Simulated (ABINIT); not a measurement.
BeTe (F-43m), treated twice.

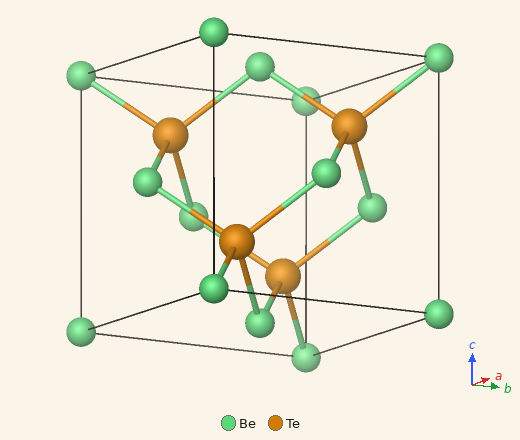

The structure (beryllium green, tellurium orange). Bonds to atoms that aren't drawn are left out. Some periodic images of atoms are drawn too.

The database entry behind the starting cell differs from later determinations by our own check (an axis about 1.5 % short against later determinations), so it need not match the best structure at ambient conditions.

Symmetry: F-43m, No. 216, cubic system. The conventional cell has a = 5.540 Å, b = 5.540 Å, c = 5.540 Å, α = 90.00°, β = 90.00°, γ = 90.00°. Nearest to Be lie 4 Te at 2.40 Å. Nearest to Te lie 4 Be at 2.40 Å. Farther neighbours and most contacts between anions are not listed.

```xyz
2
Lattice="0.0000 2.7700 2.7700 2.7700 0.0000 2.7700 2.7700 2.7700 0.0000" Properties=species:S:1:pos:R:3 pbc="T T T"
Be    0.0000    0.0000    0.0000
Te    1.3850    1.3850    1.3850
```

The cell and positions come from the Crystallography Open Database and are kept as given unless a step says otherwise. Spin-orbit coupling is left out unless a run names it.

The first (ABINIT, G0W0 on LDA, norm-conserving files, 4×4×4 mesh, 38 bands, screening to 106.1 eV, Godby-Needs plasmon pole) moved the gap on the mesh from 1.77 eV to 3.04 eV.

Q: What gap does the second give (ABINIT, evGW0 on LDA, norm-conserving files, 4×4×4 mesh, 38 bands, screening to 106.1 eV, Godby-Needs plasmon pole, carried to self-consistency)?

3.20 eV, that is +0.16 eV from the first. Updating the levels in G widens the gap a little.

The 4×4×4 mesh is coarse for this cell, which bears on the long-range parts of exchange and screening.

The norm-conserving file of at least one element keeps a d shell over frozen s and p shells of the same row. Exchange with those shells is missing from the self-energy, an error of 0.3 to 0.9 eV in cases checked, whose sign depends on which edge lies on those atoms.

Measured cost of this study's runs, whether or not they are used above (ABINIT, LDA, BeTe, 2 atoms, cutoff 38 Ha), all on 4 MPI ranks of Arm Neoverse N1, shared host:

| run | k-mesh | bands | screening cutoff | frequencies | runs | wall time |
| --- | --- | --- | --- | --- | --- | --- |
| SCF | 6×6×6 | – | – | – | 1 | 15 s |
| states at fixed density | 4×4×4 | 42 | – | – | 1 | 12 s |
| screening | 4×4×4 | 38 | 3.9 Ha | plasmon pole | 1 | 13 s |
| G0W0 self-energy | 4×4×4 | 38 | 3.9 Ha | plasmon pole | 1 | 5.6 s |
| evGW0 self-energy, one cycle | 4×4×4 | 38 | 3.9 Ha | plasmon pole | 4 | 51 to 52 s each |

Each time is that of one step. Some steps read the files of earlier runs, which need not all be listed here.

[Paths, hosts, dates, memory and timing lines, banners, echoed tables and standing remarks are left out of the program output.]

[Logs are printed without paths, hosts, clocks, repeated set-up lines and the standing remarks that a program may print on its own settings, such as how far it seeks lower states.]

[Runs of the session that timed out or met a known fault of the program may be left out.]

[Hosts, paths, dates, database ids (printed as entryN), source tags and the programs' standing remarks are cut or masked in the printed files.]

[G0W0 gaps are taken among the corrected bands and points alone; a level outside them can change the order at an edge.]

[Where the unnamed code stands beside ABINIT at settings called matched, ABINIT's density can come from a denser mesh and the files from another edition; pairs whose starting gaps differed by over 0.03 eV were left out, so agreement reads better than it is.]
